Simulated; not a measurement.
# BeS: a line through an energy map

Aim: follow the energy of BeS (F-43m, No. 216; 2 atoms in the cell) along one coordinate, amplitude of mode 4 (577 cm⁻¹), with the other held at normal strain along x = −7.00 %.

Computed with an electronic-structure code (DFT PBEsol, scalar-relativistic, plane waves, PAW, unless a step's input says otherwise).

### 1 The system as given

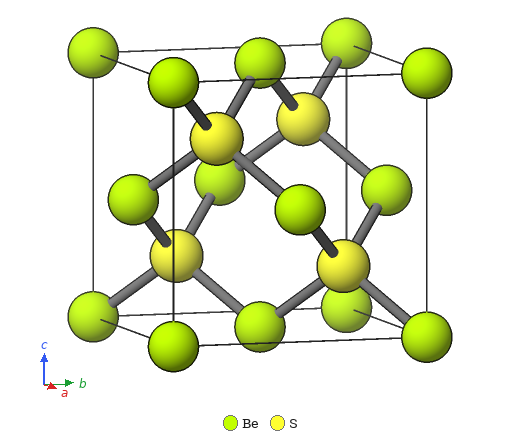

The starting structure, seen slightly off an axis (beryllium green, sulfur yellow). Atoms on the faces are drawn again on the opposite ones. The cell drawn here is the conventional one, which holds 4 of the cells typed in the input.

Coordinates:

```
CELL_PARAMETERS angstrom
0.00000 2.41899 2.41899
2.41899 0.00000 2.41899
2.41899 2.41899 0.00000
ATOMIC_POSITIONS crystal
Be 0.00000 0.00000 0.00000
S 0.75000 0.75000 0.75000
```

It is the result of an earlier relaxation at this level (volume 14.15 Å³/atom; gap on the mesh: 2.91 eV).

### 2 What is varied

The energy is mapped over a normal mode and a strain (zone-centre modes of the cell shown).

The axes are (1) amplitude of mode 4 (577 cm⁻¹), largest displacement in the unstrained cell: 11 values from −0.092 Å; (2) normal strain along x: 7 values from −7.00 %.

Nothing else is relaxed (the pattern is fixed in fractional coordinates). Energies count from the relaxed high-symmetry cell. Points are written as (first, second).

The modes come from a phonon run on the reference cell, made beforehand.

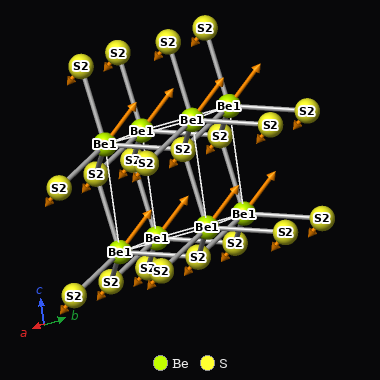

The reference structure; orange arrows give the pattern of the mode.

The patterns, per unit of each coordinate (Å):

```csv
atom,x1,y1,z1
Be1,1.000,0.000,0.000
S2,-0.281,0.000,0.000
```

### 3 Grid point (−0.074 Å, −7.00 %)

The input, input.yaml:

```yaml
crystal:
  lattice:
    - [0.0, 2.4189899955, 2.4189899955]
    - [2.2496606958, 0.0, 2.4189899955]
    - [2.2496606958, 2.4189899955, 0.0]
  atoms:
    - { symbol: Be, position: [0.0152129608, -0.0152129608, -0.0152129608] }
    - { symbol: S, position: [0.7457235812, 0.7542764188, 0.7542764188] }
basis:
  ecutwfc: 520.0
kpoints:
  mp_grid: { grid: [8, 8, 8] }
hamiltonian:
  xc: pbesol
scf:
  occupations: { method: gaussian, width: 0.05 }
output:
  forces: true
  stress: true
  eigenvalues: true
```

Launch:

```
> dft run input.yaml --threads 1 --pin off --max-ram 2048MiB --backend cpu --events-out ev --progress --plain --runs-dir out
```

Output, cut to the lines that bear on the results:

```text
Warning: RAYON_NUM_THREADS=1 ignored (pool sized by the plan → 1); use --threads N
[...]
Pseudopotentials: kind: paw
Pseudopotential: Be, paw, valence charge 2, recommended cutoff 420 eV (normal), Be.paw
Pseudopotential: S, paw, valence charge 6, recommended cutoff 420 eV (normal), S.paw
Functional definition: PBEsol
[...]
Crystal: 2 atoms, lattice volume = 26.328 Å³
Basis set: ecut = 520 eV, 693 PW (Γ), exchange–correlation on 54×50×50 points (8 copies of the dense FFT grid, shifted against one another)
Bands: 8, of which v1, the nominal top of the filled ones, is band 4 counted from 1 (3 counted from 0)
Symmetry: 4 space group operations
Space group: Imm2 (ITA 44), of the structure as read, at distance tolerance 3.0e-5 Å
k-points: 95 of 512 (time reversal used)
[...]
SCF iter   1: F=—  HF=-977.333488 eV  |F-HF|=—  |Δ(HF+E_count)|=         —  Δρ=3.88e-3  dr2=5.03e-3  ethr=1.77e-3  ⟨swp⟩=5.3  Hψ=6251  notcnv=0
[...]
SCF iter   6: F=-977.331966 eV  HF=-977.331966 eV  |F-HF|=5.09e-9  |Δ(HF+E_count)|=   5.82e-8  Δρ=4.60e-6  dr2=7.17e-9  ethr=1.25e-9  ⟨swp⟩=2.2  Hψ=2660  notcnv=0
[...]
SCF converged after 6 iterations
Free energy (F): -977.331966 eV
[...]
E sigma→0 (E₀):  -977.331966 eV
Fermi energy:    7.574003 eV
[...]
--- Forces (eV/Å), atoms counted from 1 ---
  atom   1  Be     0.89113572     0.00000000    -0.00000000
  atom   2  S     -0.89112840     0.00000000    -0.00000000
[...]
--- Stress (GPa, compression-positive) ---
       12.048769       0.000000      -0.000000
        0.000000       6.617987       4.028582
       -0.000000       4.028582       6.617987
  P = ⅓ Tr σ = 8.4282 GPa (84.282 kbar)
--- Band table (eV; the first three rows and the last of 95) ---
  k-point 0: bands = ["-8.0118", "5.7868", "6.4614", "6.5277", "11.7545", "11.7660", "12.0522", "12.6416"]
[...]
```

It took 2.5 s on 1 thread of Arm Neoverse V2, shared host; peak memory 0.3 GiB.

Energy on the map's scale: 112 meV.

### 4 Grid point (−0.055 Å, −7.00 %)

input.yaml, as its differences from that of step 3:

```diff
@@ -6,4 +6,4 @@
   atoms:
-    - { symbol: Be, position: [0.0152129608, -0.0152129608, -0.0152129608] }
-    - { symbol: S, position: [0.7457235812, 0.7542764188, 0.7542764188] }
+    - { symbol: Be, position: [0.0114097206, -0.0114097206, -0.0114097206] }
+    - { symbol: S, position: [0.7467926859, 0.7532073141, 0.7532073141] }
 basis:
```

Launch:

```
> dft run input.yaml --threads 1 --pin off --max-ram 2048MiB --backend cpu --events-out ev --progress --plain --runs-dir out
```

Output, cut to the lines that bear on the results:

```text
Warning: RAYON_NUM_THREADS=1 ignored (pool sized by the plan → 1); use --threads N
[...]
[... 4 set-up lines as earlier in the session ...]
[...]
Crystal: 2 atoms, lattice volume = 26.328 Å³
Basis set: ecut = 520 eV, 693 PW (Γ), exchange–correlation on 54×50×50 points (8 copies of the dense FFT grid, shifted against one another)
Bands: 8, of which v1, the nominal top of the filled ones, is band 4 counted from 1 (3 counted from 0)
[... 2 set-up lines as earlier in the session ...]
k-points: 95 of 512 (time reversal used)
[...]
SCF iter   1: F=—  HF=-977.350610 eV  |F-HF|=—  |Δ(HF+E_count)|=         —  Δρ=3.87e-3  dr2=4.99e-3  ethr=1.77e-3  ⟨swp⟩=5.2  Hψ=6240  notcnv=0
[...]
SCF iter   6: F=-977.349094 eV  HF=-977.349094 eV  |F-HF|=1.73e-8  |Δ(HF+E_count)|=   9.34e-8  Δρ=8.32e-6  dr2=2.38e-8  ethr=1.25e-9  ⟨swp⟩=2.6  Hψ=2663  notcnv=0
[...]
SCF converged after 6 iterations
Free energy (F): -977.349094 eV
[...]
E sigma→0 (E₀):  -977.349094 eV
Fermi energy:    7.569660 eV
[...]
--- Forces (eV/Å), atoms counted from 1 ---
  atom   1  Be     0.67106567     0.00000000    -0.00000000
  atom   2  S     -0.67105162     0.00000000    -0.00000000
[...]
--- Stress (GPa, compression-positive) ---
       12.060289       0.000000      -0.000000
        0.000000       6.321121       3.017481
       -0.000000       3.017481       6.321121
  P = ⅓ Tr σ = 8.2342 GPa (82.342 kbar)
--- Band table (eV; the first three rows and the last of 95) ---
  k-point 0: bands = ["-8.0114", "5.8809", "6.3885", "6.5194", "11.7728", "11.7755", "12.0004", "12.6422"]
[...]
```

Run time: 2.2 s. Hardware: 1 thread of Arm Neoverse V2, shared host; peak memory 0.3 GiB.

On the map this point reads 95 meV.

### 5 Grid point (−0.037 Å, −7.00 %)

input.yaml, as its differences from that of step 4:

```diff
@@ -6,4 +6,4 @@
   atoms:
-    - { symbol: Be, position: [0.0114097206, -0.0114097206, -0.0114097206] }
-    - { symbol: S, position: [0.7467926859, 0.7532073141, 0.7532073141] }
+    - { symbol: Be, position: [0.0076064804, -0.0076064804, -0.0076064804] }
+    - { symbol: S, position: [0.7478617906, 0.7521382094, 0.7521382094] }
 basis:
```

Launch:

```
> dft run input.yaml --threads 1 --pin off --max-ram 2048MiB --backend cpu --events-out ev --progress --plain --runs-dir out
```

Output, cut to the lines that bear on the results:

```text
Warning: RAYON_NUM_THREADS=1 ignored (pool sized by the plan → 1); use --threads N
[...]
[... 4 set-up lines as earlier in the session ...]
[...]
Crystal: 2 atoms, lattice volume = 26.328 Å³
Basis set: ecut = 520 eV, 693 PW (Γ), exchange–correlation on 54×50×50 points (8 copies of the dense FFT grid, shifted against one another)
Bands: 8, of which v1, the nominal top of the filled ones, is band 4 counted from 1 (3 counted from 0)
[... 2 set-up lines as earlier in the session ...]
k-points: 95 of 512 (time reversal used)
[...]
SCF iter   1: F=—  HF=-977.362879 eV  |F-HF|=—  |Δ(HF+E_count)|=         —  Δρ=3.86e-3  dr2=4.98e-3  ethr=1.77e-3  ⟨swp⟩=5.3  Hψ=6230  notcnv=0
[...]
SCF iter   6: F=-977.361371 eV  HF=-977.361371 eV  |F-HF|=5.54e-10  |Δ(HF+E_count)|=   1.13e-7  Δρ=1.66e-6  dr2=8.82e-10  ethr=1.25e-9  ⟨swp⟩=2.3  Hψ=2747  notcnv=0
[...]
SCF converged after 6 iterations
Free energy (F): -977.361371 eV
[...]
E sigma→0 (E₀):  -977.361371 eV
Fermi energy:    7.566604 eV
[...]
--- Forces (eV/Å), atoms counted from 1 ---
  atom   1  Be     0.44866130     0.00000000    -0.00000000
  atom   2  S     -0.44865961     0.00000000    -0.00000000
[...]
--- Stress (GPa, compression-positive) ---
       12.067873       0.000000      -0.000000
        0.000000       6.107927       2.009558
       -0.000000       2.009558       6.107927
  P = ⅓ Tr σ = 8.0946 GPa (80.946 kbar)
--- Band table (eV; the first three rows and the last of 95) ---
  k-point 0: bands = ["-8.0110", "5.9727", "6.3120", "6.5135", "11.7778", "11.8015", "11.9523", "12.6427"]
[...]
```

It took 2.2 s on 1 thread of Arm Neoverse V2, shared host; peak memory 0.29 GiB.

Energy on the map's scale: 83 meV.

### 6 Point (−0.018 Å, −7.00 %)

input.yaml, as its differences from that of step 5:

```diff
@@ -6,4 +6,4 @@
   atoms:
-    - { symbol: Be, position: [0.0076064804, -0.0076064804, -0.0076064804] }
-    - { symbol: S, position: [0.7478617906, 0.7521382094, 0.7521382094] }
+    - { symbol: Be, position: [0.0038032402, -0.0038032402, -0.0038032402] }
+    - { symbol: S, position: [0.7489308953, 0.7510691047, 0.7510691047] }
 basis:
```

Launch:

```
> dft run input.yaml --threads 1 --pin off --max-ram 2048MiB --backend cpu --events-out ev --progress --plain --runs-dir out
```

Output, cut to the lines that bear on the results:

```text
Warning: RAYON_NUM_THREADS=1 ignored (pool sized by the plan → 1); use --threads N
[...]
[... 4 set-up lines as earlier in the session ...]
[...]
Crystal: 2 atoms, lattice volume = 26.328 Å³
Basis set: ecut = 520 eV, 693 PW (Γ), exchange–correlation on 54×50×50 points (8 copies of the dense FFT grid, shifted against one another)
Bands: 8, of which v1, the nominal top of the filled ones, is band 4 counted from 1 (3 counted from 0)
[... 2 set-up lines as earlier in the session ...]
k-points: 95 of 512 (time reversal used)
[...]
SCF iter   1: F=—  HF=-977.370242 eV  |F-HF|=—  |Δ(HF+E_count)|=         —  Δρ=3.86e-3  dr2=4.98e-3  ethr=1.77e-3  ⟨swp⟩=5.2  Hψ=6219  notcnv=0
[...]
SCF iter   6: F=-977.368754 eV  HF=-977.368754 eV  |F-HF|=1.70e-10  |Δ(HF+E_count)|=   1.25e-7  Δρ=1.12e-6  dr2=3.57e-10  ethr=1.25e-9  ⟨swp⟩=2.6  Hψ=2740  notcnv=0
[...]
SCF converged after 6 iterations
Free energy (F): -977.368754 eV
[...]
E sigma→0 (E₀):  -977.368754 eV
Fermi energy:    7.564753 eV
[...]
--- Forces (eV/Å), atoms counted from 1 ---
  atom   1  Be     0.22471710     0.00000000     0.00000000
  atom   2  S     -0.22471733     0.00000000    -0.00000000
[...]
--- Stress (GPa, compression-positive) ---
       12.072415       0.000000      -0.000000
        0.000000       5.979982       1.004177
       -0.000000       1.004177       5.979982
  P = ⅓ Tr σ = 8.0108 GPa (80.108 kbar)
--- Band table (eV; the first three rows and the last of 95) ---
  k-point 0: bands = ["-8.0107", "6.0620", "6.2319", "6.5099", "11.7808", "11.8325", "11.9081", "12.6429"]
[...]
```

Wall time 2.1 s (1 thread of Arm Neoverse V2, shared host); peak memory 0.3 GiB.

Energy on the map's scale: 75 meV.

### 7 Grid point (0.000 Å, −7.00 %)

input.yaml, as its differences from that of step 6:

```diff
@@ -6,4 +6,4 @@
   atoms:
-    - { symbol: Be, position: [0.0038032402, -0.0038032402, -0.0038032402] }
-    - { symbol: S, position: [0.7489308953, 0.7510691047, 0.7510691047] }
+    - { symbol: Be, position: [0.0, 0.0, 0.0] }
+    - { symbol: S, position: [0.75, 0.75, 0.75] }
 basis:
```

Launch:

```
> dft run input.yaml --threads 1 --pin off --max-ram 2048MiB --backend cpu --events-out ev --progress --plain --runs-dir out
```

Output, cut to the lines that bear on the results:

```text
Warning: RAYON_NUM_THREADS=1 ignored (pool sized by the plan → 1); use --threads N
[...]
[... 4 set-up lines as earlier in the session ...]
[...]
Crystal: 2 atoms, lattice volume = 26.328 Å³
Basis set: ecut = 520 eV, 693 PW (Γ), exchange–correlation on 54×50×50 points (8 copies of the dense FFT grid, shifted against one another)
Bands: 8, of which v1, the nominal top of the filled ones, is band 4 counted from 1 (3 counted from 0)
Symmetry: 8 space group operations
Space group: I-4m2 (ITA 119), of the structure as read, at distance tolerance 3.0e-5 Å
k-points: 59 of 512 (time reversal used)
[...]
SCF iter   1: F=—  HF=-977.372710 eV  |F-HF|=—  |Δ(HF+E_count)|=         —  Δρ=3.86e-3  dr2=4.98e-3  ethr=1.77e-3  ⟨swp⟩=5.3  Hψ=3872  notcnv=0
[...]
SCF iter   6: F=-977.371218 eV  HF=-977.371218 eV  |F-HF|=1.52e-10  |Δ(HF+E_count)|=   1.95e-7  Δρ=1.10e-6  dr2=3.38e-10  ethr=1.25e-9  ⟨swp⟩=2.9  Hψ=1720  notcnv=0
[...]
SCF converged after 6 iterations
Free energy (F): -977.371218 eV
[...]
E sigma→0 (E₀):  -977.371218 eV
Fermi energy:    7.564135 eV
[...]
--- Forces (eV/Å), atoms counted from 1 ---
  atom   1  Be     0.00000000     0.00000000    -0.00000000
  atom   2  S      0.00000000     0.00000000    -0.00000000
[...]
--- Stress (GPa, compression-positive) ---
       12.073916       0.000000       0.000000
        0.000000       5.937309       0.000000
        0.000000       0.000000       5.937309
  P = ⅓ Tr σ = 7.9828 GPa (79.828 kbar)
--- Band table (eV; the first three rows and the last of 59) ---
  k-point 0: bands = ["-8.0107", "6.1485", "6.1485", "6.5087", "11.7818", "11.8681", "11.8681", "12.6430"]
[...]
```

Run time: 1.7 s. Hardware: 1 thread of Arm Neoverse V2, shared host; peak memory 0.27 GiB.

On the map this point reads 73 meV.

### 8 Changing settings: mixing.algorithm msr1, mixing.beta 0.7, mixing.ndim 8, preconditioner local_kerker, dr2_threshold 1.0e-08

input.yaml, as its differences from that of step 7:

```diff
@@ -16,5 +16,7 @@
   occupations: { method: gaussian, width: 0.05 }
+  mixing: { algorithm: msr1, beta: 0.7, ndim: 8, preconditioner: local_kerker }
+  convergence: { dr2_threshold: 1.0e-08 }
 output:
   forces: true
+  eigenvalues: true
   stress: true
-  eigenvalues: true
```

Launch:

```
> dft run input.yaml --threads 1 --pin off --max-ram 2048MiB --backend cpu --events-out ev --progress --plain --runs-dir out
```

Output, cut to the lines that bear on the results:

```text
Warning: output.stress: scf.convergence.dr2_threshold = 1e-8 eV is looser than the 2e-10 eV advised for a printed stress (1e-10 eV for each atom of the cell: 2). What an SCF threshold leaves in a stress goes as its square root, and in the free energy as the threshold itself, and one [...]
Warning: RAYON_NUM_THREADS=1 ignored (pool sized by the plan → 1); use --threads N
[...]
[... 4 set-up lines as earlier in the session ...]
[...]
Crystal: 2 atoms, lattice volume = 26.328 Å³
Basis set: ecut = 520 eV, 693 PW (Γ), exchange–correlation on 54×50×50 points (8 copies of the dense FFT grid, shifted against one another)
Bands: 8, of which v1, the nominal top of the filled ones, is band 4 counted from 1 (3 counted from 0)
[... 2 set-up lines as earlier in the session ...]
k-points: 59 of 512 (time reversal used)
[...]
SCF iter   1: F=—  HF=-977.372710 eV  |F-HF|=—  |Δ(HF+E_count)|=         —  Δρ=3.86e-3  dr2=4.98e-3  ethr=1.77e-3  ⟨swp⟩=5.3  Hψ=3872  notcnv=0
[...]
SCF iter   6: F=-977.371218 eV  HF=-977.371218 eV  |F-HF|=4.97e-11  |Δ(HF+E_count)|=   8.92e-9  Δρ=9.38e-7  dr2=2.09e-10  ethr=1.25e-10  ⟨swp⟩=4.1  Hψ=1422  notcnv=0
[...]
SCF converged after 6 iterations
Free energy (F): -977.371218 eV
[...]
E sigma→0 (E₀):  -977.371218 eV
Fermi energy:    7.564142 eV
[...]
--- Forces (eV/Å), atoms counted from 1 ---
  atom   1  Be     0.00000000     0.00000000    -0.00000000
  atom   2  S      0.00000000     0.00000000    -0.00000000
[...]
--- Stress (GPa, compression-positive) ---
       12.073855       0.000000       0.000000
        0.000000       5.937203       0.000000
        0.000000       0.000000       5.937203
  P = ⅓ Tr σ = 7.9828 GPa (79.828 kbar)
--- Band table (eV; the first three rows and the last of 59) ---
  k-point 0: bands = ["-8.0107", "6.1485", "6.1485", "6.5087", "11.7818", "11.8681", "11.8681", "12.6430"]
[...]
```

It took 1.7 s on 1 thread of Arm Neoverse V2, shared host; peak memory 0.27 GiB.

```csv
run,ending,energy change,pressure (GPa),gap (eV),force (eV/Å),cycles,time
step 7,converged,0,8.0,2.11,0.00,6,1.7 s
variant,converged,0.0 meV/atom,8.0,2.11,0.00,6,1.7 s
```

With the changed mixing and convergence setting the energy agrees within 0.5 meV/atom. Cost: the same number of cycles.

### 9 What came out

| amplitude of mode 4 (577 cm⁻¹), largest displacement in the unstrained cell (Å) | step | energy (meV) | slope (meV per Å) | pressure (GPa) | band gap on the k-mesh (eV) | largest force on an atom (eV/Å) |
| --- | --- | --- | --- | --- | --- | --- |
| −0.092 | – | 134 | −1320 | 8.68 | 2.083 | 1.11 |
| −0.074 | 3 | 112 | −1062 | 8.43 | 2.093 | 0.89 |
| −0.055 | 4 | 95 | −800 | 8.23 | 2.101 | 0.67 |
| −0.037 | 5 | 83 | −535 | 8.10 | 2.106 | 0.45 |
| −0.018 | 6 | 75 | −268 | 8.01 | 2.110 | 0.23 |
| 0.000 | 7 | 73 | 0 | 7.98 | 2.111 | 0.00 |
| 0.018 | – | 75 | 268 | 8.01 | 2.110 | 0.23 |
| 0.037 | – | 83 | 535 | 8.10 | 2.106 | 0.45 |
| 0.055 | – | 95 | 800 | 8.23 | 2.101 | 0.67 |
| 0.074 | – | 112 | 1062 | 8.43 | 2.093 | 0.89 |
| 0.092 | – | 134 | 1320 | 8.68 | 2.083 | 1.11 |

Energies count from the relaxed high-symmetry cell. Rows without a step come from runs not printed here or follow by symmetry. Slopes come from the forces and the stress, not from differences of energies.

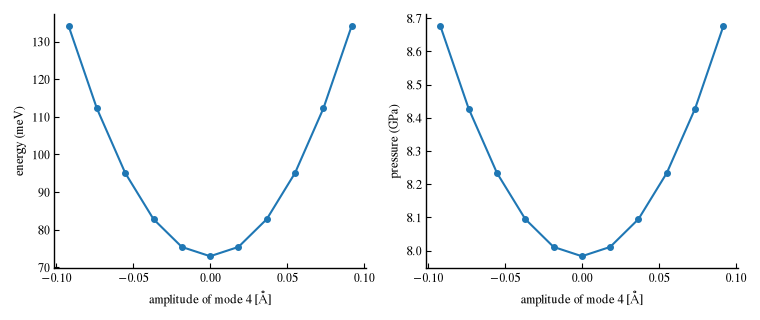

Energy and pressure along the line.

```csv
run,outcome
"step 8, run with mixing.algorithm msr1, mixing.beta 0.7, mixing.ndim 8, preconditioner local_kerker, dr2_threshold 1.0e-08 (against step 7)",0.0 meV/atom
```

In words: The lowest point of the line is at 0.000 Å, 73 meV from the zero. A fit to energies and slopes at the lowest point and its two neighbours puts the minimum at 0.0000 Å, with a curvature of about 15000 meV per Å². The highest point, at −0.092 Å, lies 61 meV above the lowest. This is one cut through a surface in two coordinates; the map's lowest point lies off it. With the other coordinates free, the energies away from the reference would be the same or lower.
